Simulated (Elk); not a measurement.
**Single-point calculation of K**

- system: K (Fm-3m, 1 atom in the cell)
- method: DFT, PBEsol, all-electron APW+lo, Dirac cores, scalar-relativistic bands; ground state, no spin polarisation (Elk 11.2.3 (patched build))

The structure derives from an entry of the Crystallography Open Database. It belongs to a series of runs on one base structure; here: nempty = 2.

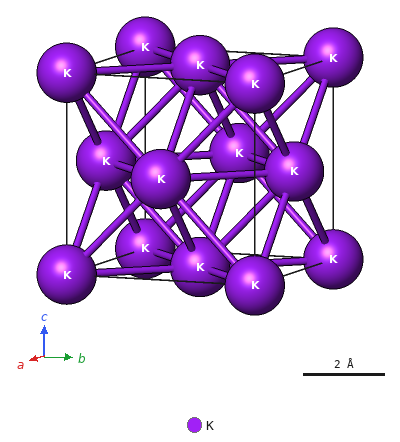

**Figure 1.** The structure as given in the input (ball-and-stick view of the cell 4 times as large as that of the calculation, set on its symmetry axes, seen slightly off an axis). Near neighbours in the crystal (not all of them lie inside the picture): K has 12 K at 3.57 Å.

### Summary

| quantity | value |
| --- | --- |
| outcome | converged |
| space group (tolerance 0.01 Å) | Fm-3m (225) |
| total energy | −601.297109 hartree |
| Fermi energy | 0.175612 hartree |
| hardware | 1 thread of Arm Neoverse V1, 24 GiB of memory available, shared host |
| wall time | 5 s |
| peak memory | 0.05 GiB |

### Remarks

Settings chosen away from the usual ones: nempty = 2. These settings are looser than, or depart from, a standard set-up, so the numbers are not reference values for this system.

### The input (elk.in)
```
tasks
  0

xctype
  22

rgkmax
  7.5

gmaxvr
  14.0

lmaxapw
  9

lmaxo
  7

lmaxi
  2

nrmtscf
  1.5

lradstp
  4

nempty
  2

epspot
  1e-06

epsengy
  0.0001

maxscl
  150

swidth
  0.001

sppath
  './'

avec
  0.00000000000 4.76966873856 4.76966873856
  4.76966873856 0.00000000000 4.76966873856
  4.76966873856 4.76966873856 0.00000000000

atoms
  1
  'K.in'
  1
  0.000000000000 0.000000000000 0.000000000000   0.000 0.000 0.000

ngridk
  10 10 10
```

Run as:
```bash
OMP_NUM_THREADS=1 elk
```

### Standard output
```
┌─────────────────────────────────┐
│ Elk code version 11.2.3 started │
└─────────────────────────────────┘

Info(readinput): the functional depends on the density's gradient
 twice the muffin-tin radial points are taken where nrmtscf is not given

┌──────────────────┐
│ Current task : 0 │
└──────────────────┘

┌──────────────────┐
│ Elk code stopped │
└──────────────────┘
```

### INFO.OUT (set-up, first and last loops)
```
┌─────────────────────────┐
│ Elk code version 11.2.3 │
└─────────────────────────┘

All units are atomic (Hartree, Bohr, etc.)

┌─────────────────────────────────────────────────┐
│ Ground-state run starting from atomic densities │
└─────────────────────────────────────────────────┘

Lattice vectors :
   0.000000000       4.769668739       4.769668739
   4.769668739       0.000000000       4.769668739
   4.769668739       4.769668739       0.000000000

Reciprocal lattice vectors :
 -0.6586605540      0.6586605540      0.6586605540
  0.6586605540     -0.6586605540      0.6586605540
  0.6586605540      0.6586605540     -0.6586605540

Unit cell volume      :    217.0174462
Brillouin zone volume :    1.142996647

Muffin-tin inner radius fraction :   0.1000000000E-01

Nuclei treated as point charges

Species : 1 (K)
 parameters loaded from : K.in
 name : potassium
 nuclear charge    :   -19.00000000
 electronic charge :    19.00000000
 atomic mass :    71271.84090
 muffin-tin radius :    2.400000000
 number of radial points in muffin-tin :    749
 inner part over the whole radius :   0.9379114521E-02
 number on inner part of muffin-tin    :    529
 approximate nuclear radius :   0.6514746337E-04
 number of mesh points to nuclear radius :    254
 atomic positions (lattice), magnetic fields (Cartesian) :
  1 :   0.00000000  0.00000000  0.00000000    0.00000000  0.00000000  0.00000000

Total number of atoms per unit cell :    1
Total muffin-tin volume :    57.90583579
 ratio of muffin-tin to unit cell volume :   0.2668257175

Spin treatment :
 spin-unpolarised

Number of Bravais lattice symmetries :   48
Number of crystal symmetries         :   48
Crystal has inversion symmetry
Real symmetric eigensolver will be used

k-point grid :     10    10    10
k-point offset :    0.000000000       0.000000000       0.000000000
k-point set is reduced with full crystal symmetry group
Total number of k-points :       47

Muffin-tin radius times maximum |G+k| :    7.500000000
 using average radius
Maximum |G+k| for APW functions       :    3.125000000
Maximum (1/2)|G+k|²                   :    4.882812500
Maximum |G| for potential and density :    14.00000000
Constant for pseudocharge density :    8
 order of it for each species :   15
 order of it for pair densities of each species (exact exchange by exxq0 0: 16) :   11
Radial integration step length :    4

G-vector grid sizes :     32    32    32
Number of G-vectors :     9985

Maximum angular momentum used for
 APW functions            :    9
 outer part of muffin-tin :    7
 inner part of muffin-tin :    2

Total nuclear charge    :   -19.00000000
Total core charge       :    10.00000000
Total valence charge    :    9.000000000
Total excess charge     :    0.000000000
Total electronic charge :    19.00000000

Effective Wigner radius, rₛ :    1.397067788

Number of empty states         :      2
Total number of valence states :      7
Total number of core states    :     10

Third-order local-orbitals added for an l without core states : T
Total number of local-orbitals :     18

Exchange-correlation functional :     22     0     0
 PBEsol, Phys. Rev. Lett. 100, 136406 (2008)
 gradient requirement :    1
 generalised gradient approximation (GGA)

Smearing type :    3
 Fermi-Dirac
Smearing width :   0.1000000000E-02
Effective electronic temperature (K) :    315.7750248

Mixing type :    3
 Broyden mixing, J. Phys. A: Math. Gen. 17, L317 (1984)

Kohn-Sham potential initialised from atomic data

┌──────────────────────────────┐
│ Self-consistent loop started │
└──────────────────────────────┘

┌─────────────────┐
│ Loop number : 1 │
└─────────────────┘

Energies :
 Fermi                       :     0.10898537072779
 sum of occupied eigenvalues :     -348.35526154688
 electron kinetic            :      605.22822017605
 core electron kinetic       :      570.38761302580
 Coulomb                     :     -1174.0005033184
 Coulomb potential           :     -910.39826136544
 nuclear-nuclear             :     -86.753153082269
 electron-nuclear            :     -1265.9084225613
 Hartree                     :      178.66107232519
 Madelung                    :     -718.80137263566
 xc potential                :     -43.185220357497
 exchange                    :     -31.745640691615
 correlation                 :    -0.88379985465742
 electron entropic           :    -0.19094382439005E-03
 total energy                :     -601.40191463243

Charges :
 core                        :    10.00000000
 valence                     :    9.000000000
 interstitial                :    1.384159913
 muffin-tins (core leakage)
  species : 1 (K)
   atom 1                    :    17.61584009     ( -0.6258980036E-06)
 total in muffin-tins        :    17.61584009
 total calculated charge     :    19.00001605
 total charge                :    19.00000000
 error                       :   0.1605377080E-04

[... loops left out ...]

┌──────────────────┐
│ Loop number : 13 │
└──────────────────┘

Energies :
 Fermi                       :     0.17561155812635
 sum of occupied eigenvalues :     -347.37016350939
 electron kinetic            :      605.56146009385
 core electron kinetic       :      570.33174734108
 Coulomb                     :     -1174.2027789587
 Coulomb potential           :     -910.25699039611
 nuclear-nuclear             :     -86.753153082269
 electron-nuclear            :     -1266.4515563058
 Hartree                     :      179.00193042933
 Madelung                    :     -719.07428376064
 xc potential                :     -42.674633207126
 exchange                    :     -31.771239534319
 correlation                 :    -0.88435366126957
 electron entropic           :    -0.19682906852941E-03
 total energy                :     -601.29710888950

Charges :
 core                        :    10.00000000
 valence                     :    9.000000000
 interstitial                :    1.359523444
 muffin-tins (core leakage)
  species : 1 (K)
   atom 1                    :    17.64047656     ( -0.6269345416E-06)
 total in muffin-tins        :    17.64047656
 total calculated charge     :    19.00001351
 total charge                :    19.00000000
 error                       :   0.1351357172E-04

┌──────────────────────────────┐
│ Self-consistent loop stopped │
└──────────────────────────────┘

Wrote STATE.OUT
```

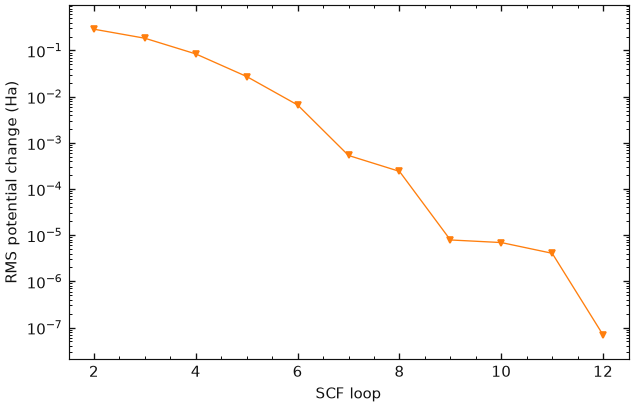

**Figure 2.** Convergence of the self-consistent field: RMS potential change against the SCF loop. The residual falls at every step.
